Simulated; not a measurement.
# Angle-resolved view of the (001) face of hcp Lu (6-atom slab), part 3 of 3

How far below the vacuum do the levels of the (001) face of hcp Lu (6-atom slab) lie, and where along the normal do they sit?

DFT, PBE, plane-wave PAW, default files, scalar-relativistic (the session's first sound run).

So far, work function, upper face (eV): step 3 (relaxing the atoms) 3.38; step 4 (bands by layer) 3.38.

## (5) With spin–orbit coupling

This step: DFT, PBE, plane-wave PAW, default files, with spin-orbit coupling.

Spin–orbit coupling splits and shifts levels of heavy atoms, so the bands are solved again with spinors.

File input.yaml:

```yaml
crystal:
  lattice:
    - [3.5031, 0.0, 0.0]
    - [-1.75155, 3.033773592, 0.0]
    - [0.0, 0.0, 26.87725]
  atoms:
    - { symbol: Lu, position: [0.3333333333, 0.6666666667, 0.7538968381] }
    - { symbol: Lu, position: [0.6666666667, 0.3333333333, 0.6537708731] }
    - { symbol: Lu, position: [0.3333333333, 0.6666666667, 0.551631956] }
    - { symbol: Lu, position: [0.6666666667, 0.3333333333, 0.448368044] }
    - { symbol: Lu, position: [0.3333333333, 0.6666666667, 0.3462291269] }
    - { symbol: Lu, position: [0.6666666667, 0.3333333333, 0.2461031619] }
kpoints:
  mp_grid: { grid: [12, 12, 1] }
  band_path:
    path:
      - [0.3333333333333, 0.3333333333333, 0.0]
      - [0.0, 0.0, 0.0]
      - [0.5, 0.0, 0.0]
      - [0.3333333333333, 0.3333333333333, 0.0]
    npoints: 20
scf:
  occupations: { method: fermi_dirac, width: 0.05 }
  n_extra_bands: 22
hamiltonian:
  xc: pbe
  pseudopotentials: { kind: paw_fr }
output:
  forces: true
  write_potential: true
  volumetric_format: []
  fatbands: true
magnetization:
  noncollinear: true
  spin_orbit: true
```

Command:

```bash
$ dft run input.yaml --threads 4 --pin off --max-ram 14336MiB --backend cpu --events-out ev --progress --plain --runs-dir out
```

Numbers of over 12 decimals in the logs are rounded to 6 here.

The log of the run:

```text
[...]
non-collinear run that drives no moment, with spin-orbit: no starting moment large enough to seed its density (crystal.atoms[].spin), no starting occupations that ask for one, no magnetisation constraint and no magnetic field, so the semilocal B_xc is pinned to zero
Crystal: 6 atoms, lattice volume = 285.641 Å³
Basis set: ecut = 420 eV, 5567 PW (Γ), exchange–correlation on 48×48×360 points (8 copies of the dense FFT grid, shifted against one another)
Bands: 172, of which v1, the nominal top of the filled ones, is band 150 counted from 1 (149 counted from 0)
Symmetry: 12 space group operations + 12 with time reversal
[...]
k-points: 19 of 144
Projection manifold: j_resolved (fully-relativistic pseudo-atomic orbitals)
[...]
SCF iter   1: F=—  HF=-88498.114610 eV  |F-HF|=—  |Δ(HF+E_count)|=         —  Δρ=2.27e-2  dr2=3.97e1  dr2_m=0.00e0 (ungated)  ethr=3.10e-3  |M|=0.00e0 ∫|m|=0.00e0 μB  |m|>n=0.0e0 m-floor=0.0e0 τ_xc=0.0e0  β_m=1.00  ⟨swp⟩=7.9  Hψ=9146  notcnv=0
[...]
spin=Noncollinear: LDOS preconditioning applied to the charge; magnetization (m_x, m_y, m_z) channels mix plain (no charge-response kernel on spin).
SCF iter   2: F=—  HF=-88497.532211 eV  |F-HF|=—  |Δ(HF+E_count)|=   5.82e-1  Δρ=2.65e-2  dr2=5.92e1  dr2_m=0.00e0 (ungated)  ethr=3.10e-3  |M|=0.00e0 ∫|m|=0.00e0 μB  |m|>n=0.0e0 m-floor=0.0e0 τ_xc=0.0e0  β_m=0.52  ⟨swp⟩=8.3  Hψ=4222  notcnv=0  defer=172
[...]
SCF iter  16: F=-88495.926329 eV  HF=-88495.926329 eV  |F-HF|=1.94e-8  |Δ(HF+E_count)|=   2.89e-8  Δρ=1.76e-6  dr2=1.15e-8  dr2_m=0.00e0 (ungated)  ethr=4.05e-11  |M|=0.00e0 ∫|m|=0.00e0 μB  |m|>n=0.0e0 m-floor=0.0e0 τ_xc=0.0e0  ⟨swp⟩=11.7  Hψ=15647  notcnv=0
SCF 1 converged in 16 iterations: F = -88495.926329 eV  dr2 = 1.15e-8
[...]
SCF converged after 16 iterations
Magnetization: |M| = 0.0000 μB,  M = (+0.0000, +0.0000, +0.0000) μB
Absolute magnetization: 0.0000 μB (∫|m|)
  site 0: m = (+0.0000, +0.0000, +0.0000) μB, |m| = 0.0000 μB  (R = 1.39 Å)
  site 1: m = (+0.0000, +0.0000, +0.0000) μB, |m| = 0.0000 μB  (R = 1.39 Å)
  site 2: m = (+0.0000, +0.0000, +0.0000) μB, |m| = 0.0000 μB  (R = 1.41 Å)
  site 3: m = (+0.0000, +0.0000, +0.0000) μB, |m| = 0.0000 μB  (R = 1.41 Å)
  site 4: m = (+0.0000, +0.0000, +0.0000) μB, |m| = 0.0000 μB  (R = 1.39 Å)
  site 5: m = (+0.0000, +0.0000, +0.0000) μB, |m| = 0.0000 μB  (R = 1.39 Å)
Free energy (F): -88495.926329 eV
[...]
Internal energy: -88495.817412 eV  (E = F + TS)
E sigma→0 (E₀):  -88495.871871 eV
Entropy (-TS):   -0.108917 eV (-18.153 meV/atom)
Fermi energy:    7.213732 eV
[...]
--- Forces (eV/Å), atoms counted from 1 ---
  atom   1  Lu    -0.00000000     0.00000000    -0.01542571
  atom   2  Lu     0.00000000    -0.00000000     0.00119754
  atom   3  Lu     0.00000000     0.00000000    -0.08077736
  atom   4  Lu     0.00000000    -0.00000000     0.08077736
  atom   5  Lu     0.00000000     0.00000000    -0.00119754
  atom   6  Lu    -0.00000000    -0.00000000     0.01542571
  max |Σ_I F_I| component: 4.63e-18 eV/Å
--- Band table (eV; the first three rows and the last of 19) ---
  k-point 0: bands = [... 146 lower, 7.2959, 7.2959, 7.8097, 7.8097, 8.0899, 8.0899, 8.5774, 8.5774, ... 18 higher]
  k-point 1: bands = [... 146 lower, 7.3228, 7.3228, 7.6957, 7.6957, 7.9947, 7.9947, 8.5224, 8.5224, ... 18 higher]
  k-point 2: bands = [... 146 lower, 7.3350, 7.3350, 7.4194, 7.4194, 7.7896, 7.7896, 8.3255, 8.3255, ... 18 higher]
  k-point 18: bands = [... 146 lower, 6.6837, 6.6837, 6.8274, 6.8274, 6.8718, 6.8718, 7.0342, 7.0342, ... 18 higher]
```

The job ended after 11 min (4 threads of Arm Neoverse V1, shared host; peak memory 4.3 GiB).

This step gave:

```
free energy               : -88495.9263 eV
energy at zero smearing   : -88495.8719 eV
smearing term TS          : 0.1089 eV
Fermi energy              : 7.214 eV
work function, upper face : 3.388 eV
work function, lower face : 3.388 eV
```

The electronic bands at the labelled points (eV, zero at the Fermi level; # counts the bands kept):

```
point    #17    #18    #21    #22    #23    #24    #25    #26
    K  -0.61  -0.61  -0.39  -0.39  -0.34  -0.34  -0.18  -0.18
    Γ   0.08   0.08   0.60   0.60   0.88   0.88   1.36   1.36
    M  -0.69  -0.69  -0.29  -0.29  -0.09  -0.09  -0.07  -0.07
    K  -0.61  -0.61  -0.39  -0.39  -0.34  -0.34  -0.18  -0.18
```

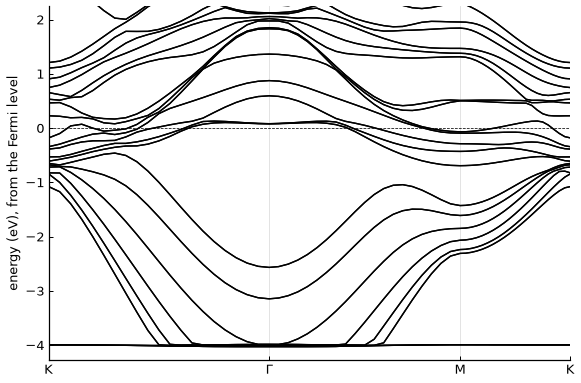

Electronic bands along the path.

Side by side:

```
                      quantity  this run  base run  difference
work function, upper face (eV)     3.388    3.3786     0.00940
work function, lower face (eV)     3.388    3.3786     0.00940
```

Of the bands kept, 10 cross the Fermi level on this path (spinor bands, one electron each).

## (6) Before relaxation

This step: DFT, PBE, plane-wave PAW, default files, scalar-relativistic.

The unrelaxed cell shows how much of the result comes from relaxation.

File input.yaml:

```yaml
crystal:
  lattice:
    - [3.5031, 0.0, 0.0]
    - [-1.75155, 3.033773592, 0.0]
    - [0.0, 0.0, 26.87725]
  atoms:
    - { symbol: Lu, position: [0.333333333, 0.666666667, 0.758159782] }
    - { symbol: Lu, position: [0.666666667, 0.333333333, 0.654895869] }
    - { symbol: Lu, position: [0.333333333, 0.666666667, 0.551631956] }
    - { symbol: Lu, position: [0.666666667, 0.333333333, 0.448368044] }
    - { symbol: Lu, position: [0.333333333, 0.666666667, 0.345104131] }
    - { symbol: Lu, position: [0.666666667, 0.333333333, 0.241840218] }
kpoints:
  mp_grid: { grid: [12, 12, 1] }
scf:
  occupations: { method: fermi_dirac, width: 0.05 }
  n_extra_bands: 11
hamiltonian:
  xc: pbe
  pseudopotentials: { kind: paw }
output:
  forces: true
  write_potential: true
  volumetric_format: []
  dos:
    projected: true
    de: 0.05
    e_range: [-30, 12]
    method: { smearing: { sigma: 0.15, scheme: gaussian } }
  eigenstates:
    kpoints:
      - [0.33333333, 0.33333333, 0.0]
      - [0.31666667, 0.31666667, 0.0]
      - [0.3, 0.3, 0.0]
      - [0.28333333, 0.28333333, 0.0]
      - [0.26666667, 0.26666667, 0.0]
      - [0.25, 0.25, 0.0]
      # [... 40 more points ...]
      - [0.36666667, 0.26666667, 0.0]
      - [0.35, 0.3, 0.0]
    e_range: [-8.0, 4.0]
    unfold:
      supercell_matrix: [[1, 0, 0], [0, 1, 0], [0, 0, 1]]
      layers:
        axis: 3
        edges: [0.093015, 0.293472, 0.448368, 0.551632, 0.706528, 0.906985]
```

The log of the run:

```text
[...]
Crystal: 6 atoms, lattice volume = 285.641 Å³
Basis set: ecut = 420 eV, 5567 PW (Γ), exchange–correlation on 48×48×360 points (8 copies of the dense FFT grid, shifted against one another)
Bands: 86, of which v1, the nominal top of the filled ones, is band 75 counted from 1 (74 counted from 0)
Symmetry: 12 space group operations
[...]
k-points: 19 of 144
[...]
SCF iter   1: F=—  HF=-88393.115871 eV  |F-HF|=—  |Δ(HF+E_count)|=         —  Δρ=5.34e-3  dr2=3.34e0  ethr=1.77e-3  ⟨swp⟩=6.9  Hψ=6192  notcnv=0
[...]
SCF iter  11: F=-88393.053323 eV  HF=-88393.053323 eV  |F-HF|=6.84e-8  |Δ(HF+E_count)|=   7.58e-8  Δρ=2.90e-6  dr2=5.98e-8  ethr=6.67e-11  ⟨swp⟩=17.4  Hψ=17521  notcnv=0
SCF 1 converged in 11 iterations: F = -88393.053323 eV  dr2 = 5.98e-8
[...]
SCF converged after 11 iterations
Free energy (F): -88393.053323 eV
[...]
Internal energy: -88392.940566 eV  (E = F + TS)
E sigma→0 (E₀):  -88392.996945 eV
Entropy (-TS):   -0.112757 eV (-18.793 meV/atom)
Fermi energy:    7.225712 eV
[...]
--- Forces (eV/Å), atoms counted from 1 ---
  atom   1  Lu    -0.00000000     0.00000000    -0.16088623
  atom   2  Lu    -0.00000000    -0.00000000     0.10698371
  atom   3  Lu    -0.00000000     0.00000000    -0.02980922
  atom   4  Lu     0.00000000    -0.00000000     0.02980922
  atom   5  Lu     0.00000000     0.00000000    -0.10698371
  atom   6  Lu     0.00000000    -0.00000000     0.16088623
  max |Σ_I F_I| component: 2.78e-17 eV/Å
--- Band table (eV; the first three rows and the last of 19) ---
  k-point 0: bands = [... 71 lower, 4.6096, 7.3067, 7.3095, 7.7811, 7.9926, 8.4630, 9.0684, 9.2042, ... 7 higher]
  k-point 1: bands = [... 71 lower, 4.7771, 7.3178, 7.3282, 7.6761, 7.9239, 8.4278, 8.9114, 8.9608, ... 7 higher]
  k-point 2: bands = [... 71 lower, 5.2377, 7.2761, 7.3030, 7.4437, 7.7846, 8.3089, 8.3867, 8.4344, ... 7 higher]
  k-point 18: bands = [... 71 lower, 6.6190, 6.6855, 6.7265, 6.7725, 6.9759, 6.9759, 7.5562, 7.5562, ... 7 higher]
```

Elapsed: 26 s, on 4 threads; peak memory 1.2 GiB; 1.7 min of CPU time.

Numbers from this step:

| Property | Result |
| --- | --- |
| free energy | -88393.0533 eV |
| energy at zero smearing | -88392.9969 eV |
| smearing term TS | 0.1128 eV |
| Fermi energy | 7.226 eV |
| share of occupied states in no projected shell | 0.0032 of the occupied states in the window |
| DOS at the Fermi level | 13.35 states/eV/cell |
| work function, upper face | 3.433 eV |
| work function, lower face | 3.433 eV |

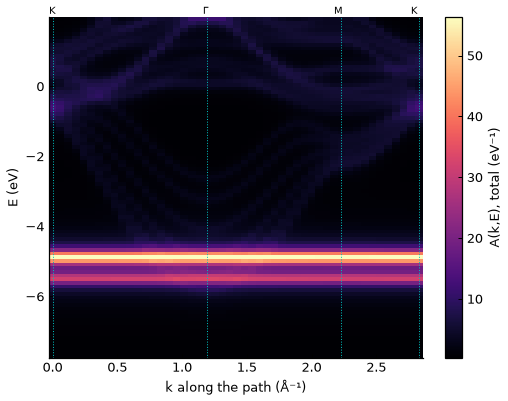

A(k,E), total over k along the path and E. Zero: Fermi level.

Peaks of A(k,E) at the labelled points: for each region the eleven nearest the zero at most, each over 6 % of that point's highest, and the highest may be left out; weight and spread sum the levels within three half widths or 0.3 eV, so near peaks share levels. Peaks of the spectral function:

```csv
point,weight on,E (eV),A (1/eV),weight near the peak,rms spread of levels (eV)
K,total,-5.48,32.94,14,0.017
K,total,-4.88,56.28,28,0.046
K,total,-0.6,12.76,11,0.215
K,total,0.36,6.732,6,0.191
K,total,0.6,7.552,6,0.191
K,total,1.1,5.758,4,0.161
K,top,-5.48,14.67,6.994,0.017
K,top,-0.64,1.7,1.334,0.227
K,top,-0.26,1.107,0.886,0.173
K,top,0.58,2.711,1.91,0.167
K,top,1.1,1.267,0.832,0.161
K,middle,-4.92,14.54,7,0.023
K,middle,-0.54,2.537,2.066,0.189
K,middle,0.8,1.034,0.758,0.162
K,middle,1.1,1.022,0.756,0.161
Γ,total,-5.48,34.79,16,0.093
Γ,total,-4.88,57.38,29,0.053
Γ,total,0.08,4.772,2,0.001
Γ,top,-5.48,14.84,7.276,0.046
Γ,top,0.08,1.947,0.883,0.001
Γ,middle,-5.82,1.002,0.294,0.096
Γ,middle,-4.92,14.52,7.232,0.038
M,total,-5.48,32.74,14,0.02
M,total,-4.88,56.02,28,0.048
M,total,-2.24,5.576,4,0.177
M,total,-1.6,4.368,3,0.173
M,total,-0.1,5.972,4,0.15
M,total,0.52,5.032,2,0.003
M,total,1.34,5.92,4,0.183
M,total,1.76,4.035,5,0.318
M,top,-5.48,14.57,6.994,0.02
M,top,-1.84,1.006,0.961,0.247
M,top,0.52,2.051,0.923,0.003
M,top,1.32,1.075,0.574,0.176
M,middle,-4.92,14.45,7,0.026
M,middle,-2.28,1.153,0.682,0.172
M,middle,-0.1,1.379,0.73,0.1
M,middle,1.46,1.207,0.715,0.136
```

Simulated valence spectra by photon energy, shown to 13 eV, since a deeper line would dwarf them at some energies; the 100 % can be that line's tail at the edge; this run's widths, added to any smearing of the DOS itself: Gaussian 0.15 eV, Lorentzian 0.05 eV plus 0.03 an eV of depth. Intensity against binding energy, zero at the Fermi level; values in % of the maximum within 13 eV:

```
binding energy (eV)  21.2 eV  40.8 eV  100 eV  1486.7 eV  5950 eV
                  0     58.5     37.3   0.559      0.746     3.63
                  2     27.7     17.4   0.550      0.620     2.38
                  4     4.00     5.19    3.07       2.85     3.43
                  6     1.99     9.41    8.13       5.71     5.64
                  8    0.150    0.605   0.415      0.333    0.386
                 10   0.0612    0.325   0.141      0.118    0.186
                 12        -    0.289  0.0730     0.0635    0.151
```

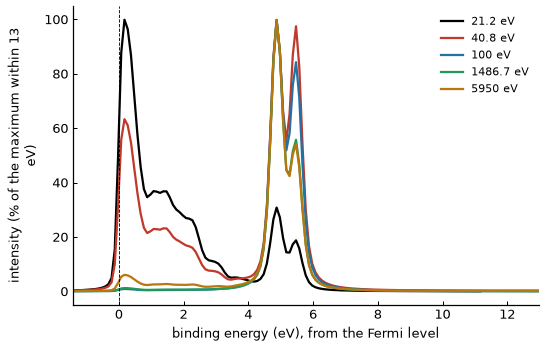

Intensity, plotted against binding energy.

The planar mean, electrostatic potential oscillates, so the rows of the table below give means over windows of 2.76 Å about each position, cut where the curve ends. Its maxima inside the range that stand out by 2 % of the span (Å: eV): 7.9: 0.691, 10.6: 0.531, 13.4: 0.543, 16.3: 0.531, 19.0: 0.691. Its minima: 6.4: -16.9, 9.3: -16.5, 12.1: -16.6, 14.8: -16.6, 17.6: -16.5, 20.5: -16.9.

From the Fermi level. Table of planar mean, electrostatic potential by z; means over each step:

| z (Å) | planar mean, electrostatic potential (eV) |
| --- | --- |
| 1.38 | 3.43 |
| 4.14 | 2.38 |
| 6.90 | -7.31 |
| 9.66 | -6.92 |
| 12.42 | -7.02 |
| 15.18 | -7.00 |
| 17.94 | -6.91 |
| 20.70 | -7.24 |
| 23.46 | 3.17 |
| 26.22 | 3.43 |

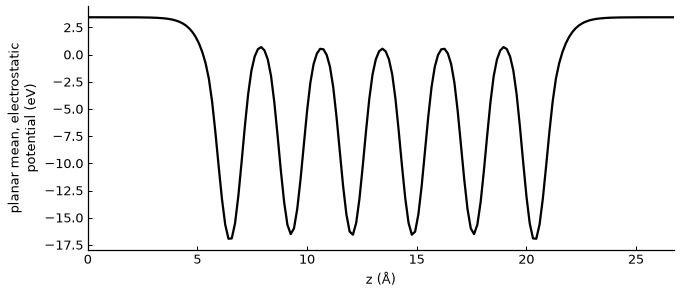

Planar mean, electrostatic potential against z.

Spectra as before, but with a recipe of its own (widths, and in some runs the light), which changes peak heights and what is resolved: Gaussian 0.15 eV, Lorentzian 0.05 eV plus 0.03 times the binding energy, linear light, analyser at 54.7°, emission 0° from the normal, Fermi edge at 300 K; some photon energies differ too.

Levels are drawn here with a half width of 0.15 eV, so heights of A(k,E) don't compare between steps with other widths.

Side by side:

```csv
quantity,this run,base run,difference
"work function, upper face (eV)",3.4329,3.3786,0.0543
"work function, lower face (eV)",3.4329,3.3786,0.0543
DOS at the Fermi level (states/eV/cell),13.354,13.268,0.0862
```

The two runs differ clearly in the work function, upper face: 3.43 eV against 3.38 eV.

## (7) Outcome

- work function: 3.38 eV
- Lu 5d centre of the filled part above −10 eV, from the plotted curve, layer 1: -1.15 eV
- Lu 5d centre of the filled part above −10 eV, from the plotted curve, layer 3: -1.27 eV

**Reading.** The Fermi level of the (001) face of hcp Lu (6-atom slab) lies 3.38 eV below the vacuum. Only the strongest levels a point were stored, too few to count surface states. At 21.2 eV the valence spectrum has its highest listed peaks within 10.8 eV at 0.2 eV (Lu 5d), 4.8 eV (Lu 4f) and 5.3 eV (Lu 4f). At 1486.7 eV the valence spectrum has its highest listed peak within 13 eV at 4.8 eV (Lu 4f). The shell named is the one with most of the intensity, cross sections included, not always the one with most states there. With spin-orbit coupling on, the work function stays within 0.02 eV. With the starting positions, the work function moves from 3.38 to 3.43 eV. Semilocal functionals put filled localised shells such as Lu 4f too near the top of the filled states. Small or evenly spaced maxima in the DOS and spectra can be ripples of the k-mesh or the slab's few quantum-well levels. The slab's own atoms span 13.6 Å, so bulk bands appear as a few quantum-well levels, and states of the two faces can mix.

[Logs are printed without paths, hosts, clocks, repeated set-up lines and the standing remarks that a program may print on its own settings, such as how far it seeks lower states.]

[Hosts, paths, dates, database ids (printed as entryN), source tags and the programs' standing remarks are cut or masked in the printed files.]

[Maps of the electrostatic potential energy from the program leave out the sawtooth potential of an applied field or a dipole correction, so their vacuum need not be flat; work functions include it.]
